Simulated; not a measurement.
# Predicting a coupling of KMnF3 from a short series in U

How does one exchange coupling of KMnF3 follow the Hubbard U? One row of the series is withheld as a test of the fit.

Method: PBEsol with U = 4 eV on Mn d; plane-wave spin-polarised DFT, collinear, default PAW files, exchange couplings from one run's states.

## 1. Set-up

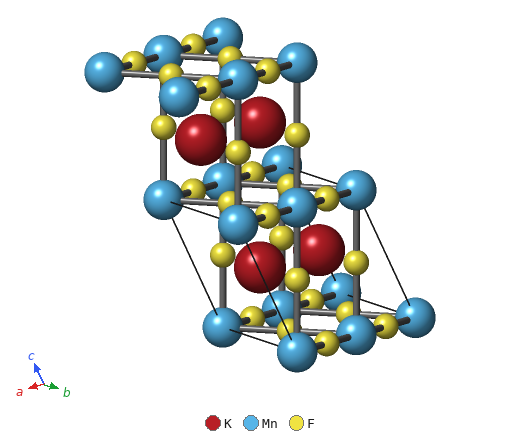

The cell as given, slightly off an axis (potassium red, manganese blue, fluorine yellow). 1×1×2 cells are drawn. Some periodic images of atoms are drawn too.

## 2. The reference run

Contents of input.yaml:

```yaml
crystal:
  lattice:
    - [8.3786, 0.0, 0.0]
    - [4.1893, 4.1893, 0.0]
    - [4.1893, 0.0, 4.1893]
  atoms:
    - { symbol: K, position: [0.75, 0.5, 0.5] }
    - { symbol: K, position: [0.25, 0.5, 0.5] }
    - { symbol: Mn, position: [0.0, 0.0, 0.0], spin: 4.2 }
    - { symbol: Mn, position: [0.5, 0.0, 0.0], spin: -4.2 }
    - { symbol: F, position: [0.25, 0.0, 0.0] }
    - { symbol: F, position: [0.75, 0.0, 0.0] }
    - { symbol: F, position: [0.75, 0.5, 0.0] }
    - { symbol: F, position: [0.25, 0.5, 0.0] }
    - { symbol: F, position: [0.75, 0.0, 0.5] }
    - { symbol: F, position: [0.25, 0.0, 0.5] }
magnetization:
  spin_polarized: true
kpoints:
  mp_grid: { grid: [4, 8, 8] }
  band_path:
    path:
      - [0.0, 0.0, 0.0]
      - [0.0, 0.5, 0.0]
      - [0.25, 0.625, 0.25]
      - [0.75, 0.75, 0.375]
      - [0.0, 0.0, 0.0]
      - [0.5, 0.5, 0.5]
      - [0.5, 0.75, 0.25]
    npoints: 11
hamiltonian:
  xc: pbesol
  hubbard:
    sites: [{ species: Mn, l: d, u_eff: 4.0, starting_ns: occupation_matrices }]
scf:
  occupations: { method: fermi_dirac, width: 0.1 }
  lower_state_search: "off"
output:
  write_bands: true
  eigenstates:
    nscf_kmesh: { grid: [4, 8, 8] }
    top_band: c90
    exchange_couplings: { magnetic: [{ species: Mn }] }
checkpoint:
  read: ground.run
```

Launch:

```sh
> dft run input.yaml --threads 4 --pin off --max-ram 15360MiB --backend cpu --events-out ev --progress --plain --runs-dir out
```

Numbers of over 12 decimals in the logs are rounded to 6 here.

Output:

```text
[...]
k-point 1 ↑: bands = [... 41 lower, 3.3015, 3.3015, 4.7351, 4.7545, 9.0294, 10.9335, 10.9335, 10.9421, ... 11 higher]
  k-point 2 ↑: bands = [... 41 lower, 3.4319, 3.4319, 4.6965, 4.7362, 9.6924, 10.9460, 10.9460, 10.9545, ... 11 higher]
  k-point 18 ↓: bands = [... 41 lower, 3.4173, 3.4173, 4.8307, 4.8307, 10.8978, 10.9118, 10.9440, 10.9440, ... 11 higher]
Occupation matrices written to <dir>
[key lines of the parts left out:]
SCF converged after 13 iterations
Magnetization: 0.0000 μB (45.0000 up, 45.0000 down)
Free energy (F): -15579.452559 eV
Fermi energy:    7.053761 eV
```

Wall time 3.9 min (4 threads of Arm Neoverse V1, shared host); peak memory 2.2 GiB.

The state is antiferromagnetic, the couplings are taken by the formula for constrained moments, and E = −Σ J_ij e_i·e_j over ordered pairs of unit vectors. The series follows the Mn–Mn pairs at 4.19 Å that are the strongest in this run. The other runs read the same saved state with another U_eff and converge it again.

## 3. The series

| U (eV) | J (meV) | mean-field temperature (K) | largest moment (μB) | cheapest rotation on the mesh | gap |
| --- | --- | --- | --- | --- | --- |
| 0 | -6.577 | 305 | 4.08 | not negative | open |
| 2.4 | ? | ? | ? | ? | ? |
| 4 | -2.559 | 117 | 4.18 | not negative | open |
| 5.6 | -1.768 | 80.2 | 4.21 | not negative | open |

The cheapest rotation is the lowest energy of a small turn of the moments; a negative one marks a state that is not the lowest by its couplings. Wanted: J at U = 2.4 eV.

## 4. The fit

As a first guess: antiferromagnetic exchange by virtual hops, direct or through an anion, goes as t²/(U + Δ) in its simplest form, with a hopping t and an offset Δ that U does not change. Then 1/|J| is a straight line in U: 1/|J| = a + b U.

| x = U | y = 1/\|J\| | x − x̄ | y − ȳ | fit |
| --- | --- | --- | --- | --- |
| 0 | 0.1520 | -3.20 | -0.217 | 0.1419 |
| 4 | 0.3908 | 0.800 | 0.0213 | 0.4264 |
| 5.6 | 0.5656 | 2.4 | 0.196 | 0.5402 |

With x̄ = 3.200 and ȳ = 0.3695, least squares gives b = Σ(x − x̄)(y − ȳ)/Σ(x − x̄)² = 0.07113 and a = ȳ − b x̄ = 0.1419. At x = 2.4 the line gives y = 0.3126, so J = -3.20 meV.

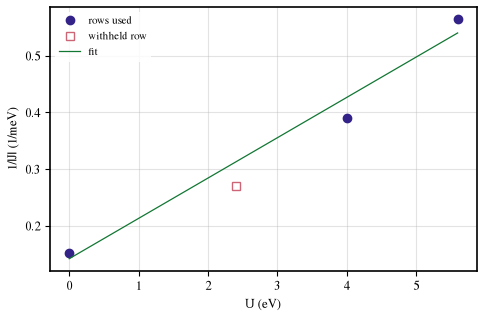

The straight-line fit, with the withheld run beside it.

## 5. Results

| Property | Result |
| --- | --- |
| J predicted by the fit | -3.20 meV |
| J of the withheld run | -3.69 meV |
| mean-field temperature of the withheld run | 169 K |
| largest moment of the withheld run | 4.15 μB |
| its cheapest rotation and gap | not negative, open |

The fit predicts -3.20 meV, and the withheld run gave -3.69 meV: a miss of 13 %. The line holds the rows used within 9 % of J, so the simple law is only rough over this range. No offset Δ is read from this fit.

**Limits.** Leaving out the upper third of the empty bands moves the rigid couplings by up to 4.8 % in these runs, a measure of how firm the rows are. Temperatures are mean-field values for classical spins, which lie above the model's own transition. Against total energies, these couplings put the other orders at 9.8 meV («antiferro q=(0,1/2,1/2) +−», self-consistent 8.7), 20 meV («antiferro q=(0,0,1/2) +−», self-consistent 19) and 31 meV («ferro +», self-consistent 29) a magnetic atom above «antiferro q=(1/2,1/2,1/2) +−» (free energies at a smearing of 0.1 eV; pairs out to 10.3 Å, the last 1 Å of which moves the sums by up to 0.0044 meV; q in fractions of the reciprocal vectors of the smallest cell). The cell is a database entry; whether it is the phase that this substance takes at low temperature was not checked, so the results belong to this structure alone. The program's own search for lower states was off in the run that this rests on.

[Logs and program files are shortened in this print: banners, set-up blocks, solver, clock and traceback lines can be left out without a mark of their own.]

[Logs are printed without paths, hosts, clocks, repeated set-up lines and the standing remarks that a program may print on its own settings, such as how far it seeks lower states.]

[Hosts, paths, dates, database ids (printed as entryN), source tags and the programs' standing remarks are cut or masked in the printed files.]

[Where a cell is said to come from a database of computed structures, the database is the Materials Project.]
